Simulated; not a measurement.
# Pnnm (COD entry) AlH3, size series (432 atoms): geometry optimisation

How does Pnnm (COD entry) AlH3, size series (432 atoms) relax, and what do bonds, charges and levels look like afterwards?

Method: Kohn-Sham DFT, PBE, PAW (set soft_2), plane waves.

**1. The structure**

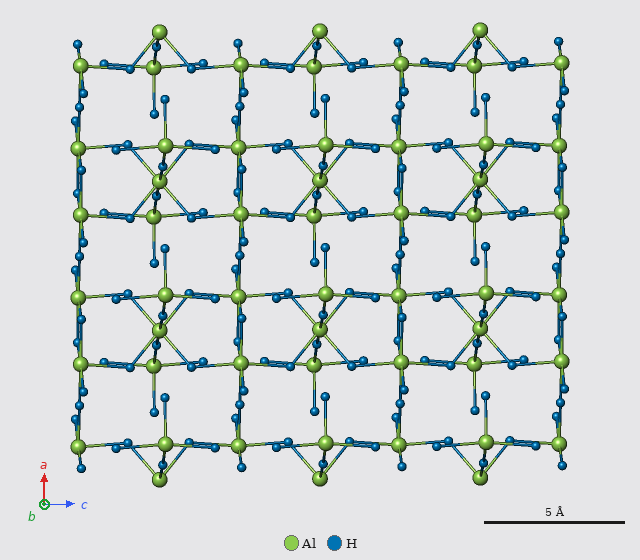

Start, viewed in part; aluminium green, hydrogen blue. Drawn is a slice 6 Å thick, seen along the normal of the ac plane.

The cell holds 432 atoms: 108 Al and 324 H. Cell: a = 16.142 Å, b = 14.711 Å, c = 17.325 Å, α = 90.0°, β = 90.0°, γ = 90.0°. It derives from AlH3 (Pnnm, COD entry), repeated 3×2×3. Pnnm (COD entry) AlH3 (cell 5.381, 7.356, 5.775, 90, 90, 90), 3 x 2 x 3 conventional cells; ideal positions.

Limits known from the start: Only the Γ point is sampled, in a cell whose shortest periodic width is 15 Å.

**2. Single point at the start**

The forces at the start show how far the geometry lies from a minimum of this functional.

File input.yaml:

```yaml
crystal:
  lattice:
    - [16.1418, 0.0, 0.0]
    - [0.0, 14.711, 0.0]
    - [0.0, 0.0, 17.3253]
  atoms:
    - { symbol: Al, position: [0.0, 0.0, 0.16667] }
    - { symbol: Al, position: [0.16667, 0.25, 0.0] }
    - { symbol: Al, position: [0.26247, 0.04243, 0.0] }
    - { symbol: Al, position: [0.07086, 0.45757, 0.0] }
    [... 422 atom lines left out ...]
    - { symbol: H, position: [0.80213, 0.8151, 0.83333] }
    - { symbol: H, position: [0.86453, 0.6849, 0.83333] }
    - { symbol: H, position: [0.875, 0.63875, 0.66667] }
    - { symbol: H, position: [0.79167, 0.86125, 0.66667] }
    - { symbol: H, position: [0.95833, 0.88875, 0.83333] }
    - { symbol: H, position: [0.70833, 0.61125, 0.83333] }
kpoints:
  mp_grid: { grid: [1, 1, 1] }
hamiltonian:
  xc: pbe
scf:
  occupations: { method: fixed }
output:
  forces: true
  stress: true
  populations: true
  dos:
    method: { smearing: { sigma: 0.08 } }
    de: 0.1
    projected: { site_lists: { Al: [Al], H: [H] } }
  eigenvalues: true
```

Run with:

```sh
$ dft run input.yaml --threads 4 --pin off --max-ram 8192MiB --backend cpu --events-out ev --progress --plain --runs-dir out
```

Wall time 3.5 min (4 threads of Arm Neoverse V1, shared host); peak memory 6 GiB; 13 min of CPU time.

The program notes that it cut back its work space to fit the memory limit and positions were snapped to a detected symmetry.

Numbers from this run:

- free energy: -63176.5407 eV
- free energy per atom: -146.2420 eV/atom
- SCF cycles: 7
- pressure: 0.1866 GPa
- r.m.s. force component: 0.3613 eV/Å
- longest force: 0.7527 eV/Å
- Fermi energy: 0.5303 eV
- gap (highest filled to lowest empty level): 3.327 eV
- spilling of the projection: 0.01208

The r.m.s. force component of 0.36 eV/Å and the pressure of 0.19 GPa set the starting point.

Length of the force by element:

```tsv
element	coordination	atoms	mean length of the force (eV/Å)	spread	least	most
Al	all	108	0.397	0.280	0	0.595
H	all	324	0.627	0.226	0	0.753
```

**3. Relaxation**

With the cell held, the atoms are moved downhill towards a nearby minimum.

input.yaml, the sections that differ from step 2:

```yaml
output:
  forces: true
relax:
  f_tol: 0.03
  max_steps: 170
# crystal, kpoints, hamiltonian, scf: as in step 2
```

Wall time 3.7 min (4 threads); peak memory 5.5 GiB; 13 min of CPU time.

The steps of the relaxation:

```tsv
step	energy less that of the first step (eV)	largest force component (eV/Å)
1	0.0000	0.7502
2	-14.2256	0.2962
3	-15.1788	0.0809
4	-15.3922	0.0180
```

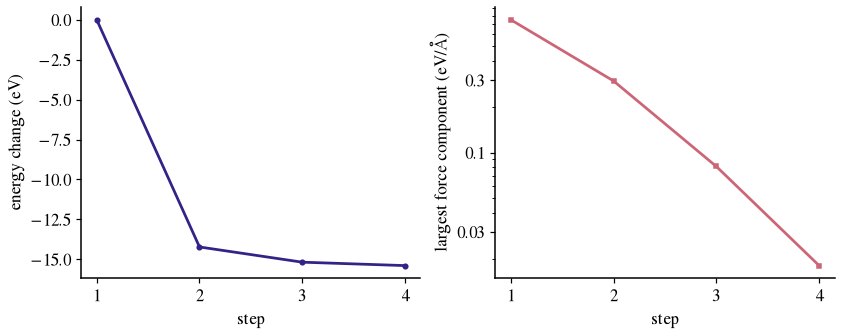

Energy and largest force along the relaxation.

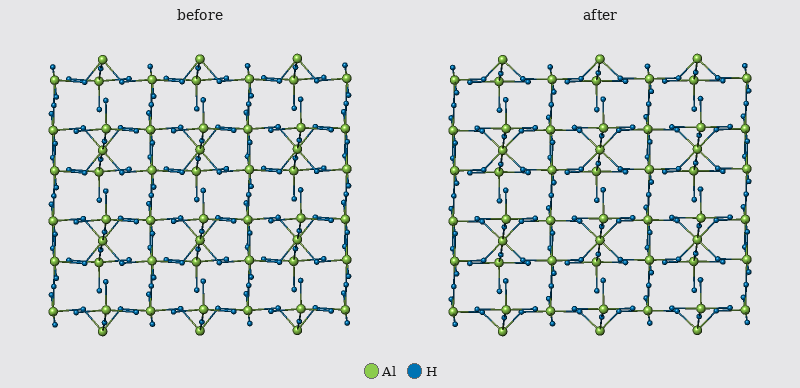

The structure before and after the relaxation, drawn at the same scale. Drawn is a slice 6 Å thick, seen along the normal of the ac plane.

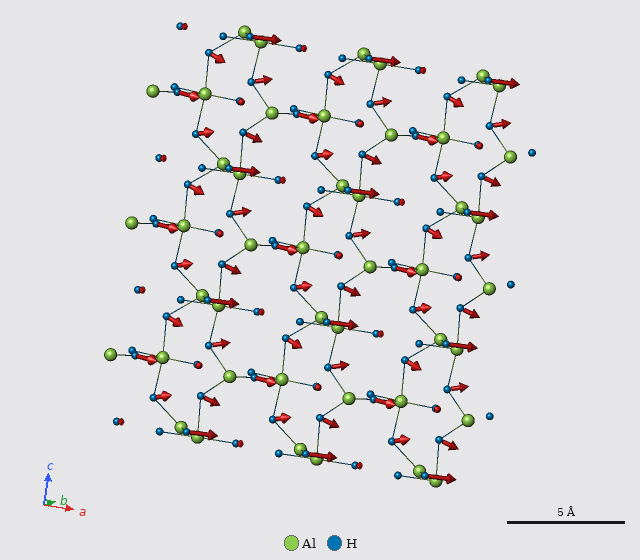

Displacements in the relaxation, exaggerated; the longest in the cell stands for 0.33 Å. Drawn is a slice 4 Å thick, seen at a slant to the ac plane. Bonds to atoms that aren't drawn are left out.

The atoms that moved most (Å):

```tsv
atom	dx	dy	dz	length
H69	0.277	0.182	0.000	0.331
H21	0.277	0.182	0.000	0.331
H45	0.277	0.182	0.000	0.331
H358	-0.277	-0.182	0.000	0.331
H23	-0.277	0.182	0.000	0.331
H310	-0.277	-0.182	0.000	0.331
H47	-0.277	0.182	0.000	0.331
H71	-0.277	0.182	0.000	0.331
```

The relaxation changed the energy by -35.6 meV/atom, and atoms moved by 0.18 Å r.m.s., 0.33 Å at most.

**4. Distances and neighbours after relaxation**

Bonds before and after, by the cutoffs listed below:

```tsv
pair	bonds before	bonds after	mean before (Å)	mean after (Å)	spread before (Å)	spread after (Å)
H-Al	648	648	1.737	1.721	0.053	0.022
```

Density 1.31 g/cm³, 9.523 Å³ an atom.

Pair distribution functions g(r), in bins of 0.2 Å:

```tsv
r (Å)	total	H-H	H-Al	Al-Al
1.60	0.90	0.00	2.40	0.00
1.80	2.95	0.00	7.85	0.00
2.00	0.00	0.00	0.00	0.00
2.20	0.00	0.00	0.00	0.00
2.40	3.35	5.96	0.00	0.00
2.60	0.86	1.37	0.00	1.47
2.80	0.00	0.00	0.00	0.00
3.00	0.56	0.53	0.71	0.00
3.20	0.51	0.00	0.69	4.01
3.40	1.19	1.64	0.29	2.61
3.60	1.23	1.00	1.77	0.00
3.80	1.47	0.32	3.44	0.00
4.00	1.17	1.10	1.46	0.00
4.20	0.86	1.40	0.19	0.00
4.40	1.04	1.16	1.04	0.00
4.60	0.74	0.69	0.15	4.71
4.80	1.16	1.38	0.87	0.85
5.00	0.56	0.64	0.54	0.00
5.20	0.84	0.67	1.00	1.51
5.40	1.37	1.47	1.05	2.45
5.60	0.91	1.19	0.64	0.00
5.80	1.24	1.17	1.31	1.51
6.00	1.16	0.62	2.16	0.00
6.20	0.82	0.64	1.23	0.00
6.40	1.04	1.38	0.42	1.76
6.60	0.84	1.03	0.62	0.45
6.80	1.11	1.02	1.10	1.98
7.00	1.08	0.83	1.65	0.00
```

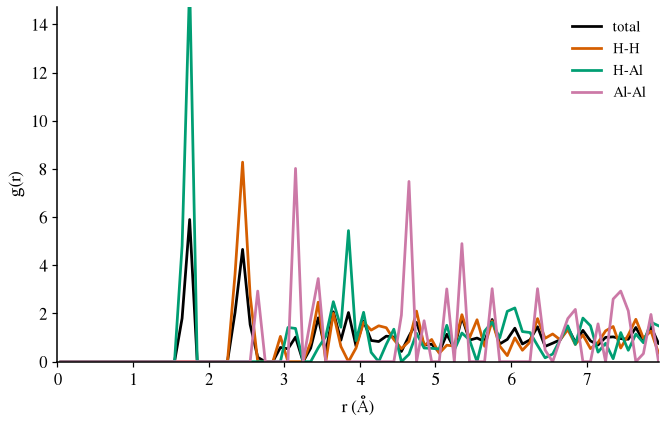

Pair distribution functions, with peaks cut at 14.

Bonds by pair of elements; cutoffs follow the first minimum of g(r), held within bounds set by covalent radii, and pairs that aren't listed don't count as bonded:

```tsv
pair A-B	cutoff (Å)	bonds	mean length (Å)	spread (Å)	shortest (Å)	B about A	A about B
H-Al	2.17	648	1.72	0.022	1.68	2	6
```

How many atoms have how many bonded neighbours:

```tsv
element	mean	2	6
Al	6	0	108
H	2	324	0
```

Bond angles (no mean is given where the spread exceeds 20°):

```tsv
angle	count	mean (°)	spread (°)
H-Al-H	1620	-	-
Al-H-Al	324	-	-
```

First main peaks of g(r), for some of the pairs, lie near 2.44 Å (H-H) and 1.72 Å (H-Al). By these cutoffs all Al atoms have 6 and all H atoms have 2 bonded neighbours.

**5. Single point at the relaxed geometry**

One more single point at the end of the walk gives the fuller output and checks the residual forces.

File input.yaml:

```yaml
crystal:
  lattice:
    - [16.1418, 0.0, 0.0]
    - [0.0, 14.711, 0.0]
    - [0.0, 0.0, 17.3253]
  atoms:
    - { symbol: Al, position: [1.0, 1.0, 0.16667] }
    - { symbol: Al, position: [0.16667, 0.25, 1.0] }
    - { symbol: Al, position: [0.26295, 0.04326, 1.0] }
    - { symbol: Al, position: [0.07039, 0.45674, 1.0] }
    [... 422 atom lines left out ...]
    - { symbol: H, position: [0.79981, 0.81967, 0.83333] }
    - { symbol: H, position: [0.86686, 0.68033, 0.83333] }
    - { symbol: H, position: [0.89214, 0.65109, 0.66667] }
    - { symbol: H, position: [0.77452, 0.84891, 0.66667] }
    - { symbol: H, position: [0.94119, 0.90109, 0.83333] }
    - { symbol: H, position: [0.72548, 0.59891, 0.83333] }
kpoints:
  mp_grid: { grid: [1, 1, 1] }
hamiltonian:
  xc: pbe
scf:
  occupations: { method: fixed }
output:
  forces: true
  stress: true
  populations: intrinsic
  dos:
    method: { smearing: { sigma: 0.08 } }
    de: 0.1
    projected: { site_lists: { Al: [Al], H: [H] } }
  eigenvalues: true
  write_density: true
  write_potential: true
  volumetric_format: npy
```

Run time: 4.7 min. Hardware: 4 threads; peak memory 6 GiB; 14 min of CPU time.

Read from the output:

- free energy: -63191.9329 eV
- free energy per atom: -146.2776 eV/atom
- SCF cycles: 8
- pressure: 1.291 GPa
- r.m.s. force component: 0.00706 eV/Å
- longest force: 0.0224 eV/Å
- Fermi energy: 0.5051 eV
- gap (highest filled to lowest empty level): 3.411 eV

Intrinsic-atomic-orbital charges by element:

```tsv
element	coordination	atoms	mean charge (e)	spread	least	most
Al	all	108	0.701	0.0218	0.685	0.732
H	all	324	-0.234	0.0263	-0.277	-0.197
```

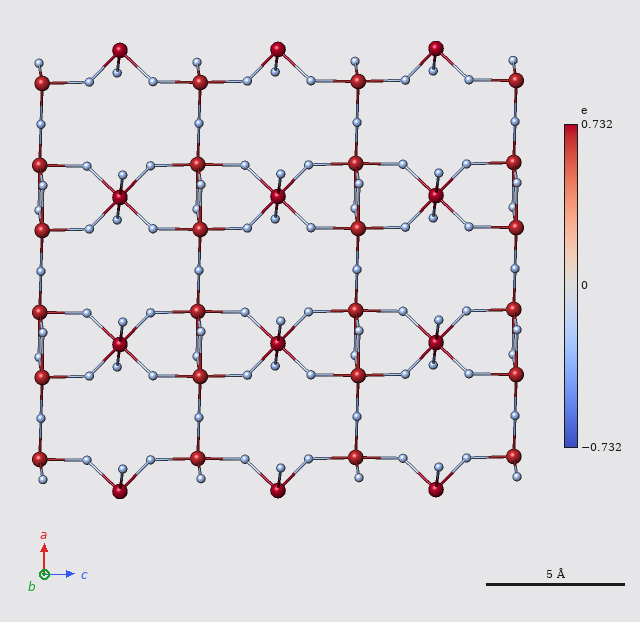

Atoms coloured by intrinsic-atomic-orbital charge. Drawn is a slice 4 Å thick, seen along the normal of the ac plane.

Density of states as counts of states in windows of 1 eV (from the Fermi level), total and the larger projections:

```tsv
from (eV)	to (eV)	total	H s	Al p	Al s
-10	-9	0.0	0.0	0.0	0.0
-9	-8	14.1	7.5	1.4	5.0
-8	-7	57.6	27.8	10.3	18.8
-7	-6	35.1	17.1	8.4	9.2
-6	-5	59.9	29.9	15.5	13.8
-5	-4	37.1	19.6	9.1	8.1
-4	-3	122.1	64.2	51.2	5.3
-3	-2	102.2	62.0	36.7	2.7
-2	-1	121.5	84.7	30.7	4.7
-1	0	95.9	80.6	12.0	1.8
0	1	2.5	2.2	0.2	0.0
1	3	0.0	0.0	0.0	0.0
3	4	16.8	1.2	5.3	9.8
4	5	81.4	8.5	28.7	37.8
```

The curve was stored every 0.100 eV, coarse against its broadening of 0.08 eV, so these counts are rough.

With fixed occupations the program's Fermi level is the highest filled level; weight inside the gap is the broadening of levels at its edges.

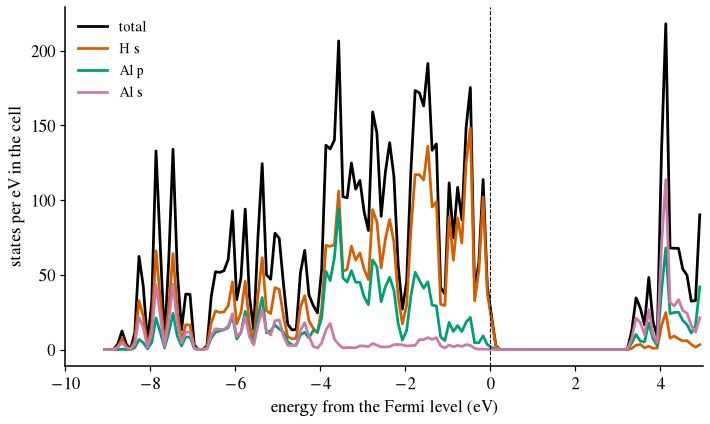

Total and projected density of states, with the broadening of the input.

The levels nearest the highest filled one (over half full), pooled over k-points and spins:

```tsv
level less the highest filled one (eV)	occupation
-0.154	2
-0.154	2
-0.154	2
-0.154	2
0	2
0	2
3.41	0
3.41	0
3.52	0
3.52	0
3.72	0
3.74	0
```

Mean intrinsic-atomic-orbital charges: Al +0.70, H -0.23 e. The largest share in the top eV of filled states is H s (86 % of the projected weight), and in the lowest eV of empty states Al s (55 % of the projected weight).

**6. Results**

* energy change in the relaxation: -35.63 meV/atom
* r.m.s. displacement: 0.18 Å
* largest displacement: 0.331 Å
* free energy per atom: -146.2776 eV/atom
* density: 1.308 g/cm³
* pressure: 1.291 GPa
* r.m.s. force component: 0.00706 eV/Å
* gap (highest filled to lowest empty level): 3.411 eV
* wall time of the 3 DFT runs: 12 min

Relaxation lowers the energy by 35.6 meV/atom and moves atoms by 0.18 Å r.m.s.; the r.m.s. force component goes from 0.36 to 0.0071 eV/Å, the pressure goes from 0.19 to 1.3 GPa, and the gap from 3.33 to 3.41 eV. By the final cutoffs no bond was broken or made. First to last step the energy falls by 15.392 eV; the largest move, 0.33 Å, is that of H21, with 71 other atoms within 2 % of it. The H-Al bonds go from 1.737 Å (spread 0.053) to 1.721 Å (spread 0.022). With the cutoffs above, all Al atoms have 6 and all H atoms have 2 bonded neighbours. Between filled and empty levels lie 3.41 eV at Γ alone; the mesh holds the band edges only if they fold onto it, so the gap at this level can be narrower or closed, while semilocal functionals tend to narrow gaps against experiment.

[Logs are printed without paths, hosts, clocks, repeated set-up lines and the standing remarks that a program may print on its own settings, such as how far it seeks lower states.]

[Hosts, paths, dates, database ids (printed as entryN), source tags and the programs' standing remarks are cut or masked in the printed files.]
